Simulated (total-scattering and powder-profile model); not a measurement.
# Preferred orientation in the powder pattern of Ca₃MnCoO₆

Ca₃MnCoO₆ (space group R3̄c, No. 167), with a = 9.131 Å and c = 10.582 Å. The lines were simulated for Co Kα₁ and Kα₂ radiation, once for crystallites that point in all directions alike and once for a sample with a preferred orientation. Lines that stand closer than their width are drawn as one, and each pattern is scaled to its own strongest.

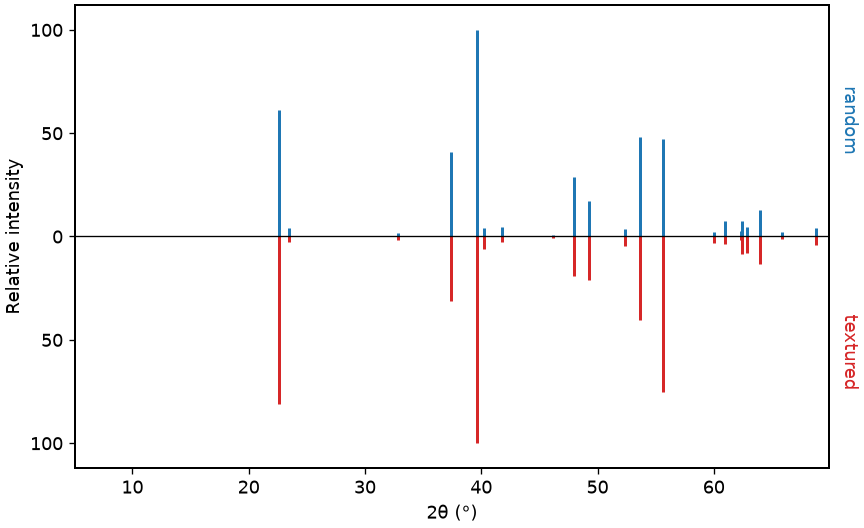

(223) at 55.6° changes most, from 47 % to 75 % of the strongest peak. The texture follows the March–Dollase function with parameter 0.5, under 1: crystallites lie mostly with (111) planes (on hexagonal axes) parallel to the sample's surface, as plates do, and reflections of planes near to them gain. All lines stay in place. Only the intensities mislead, for instance when they are used to find atomic positions or phase fractions.
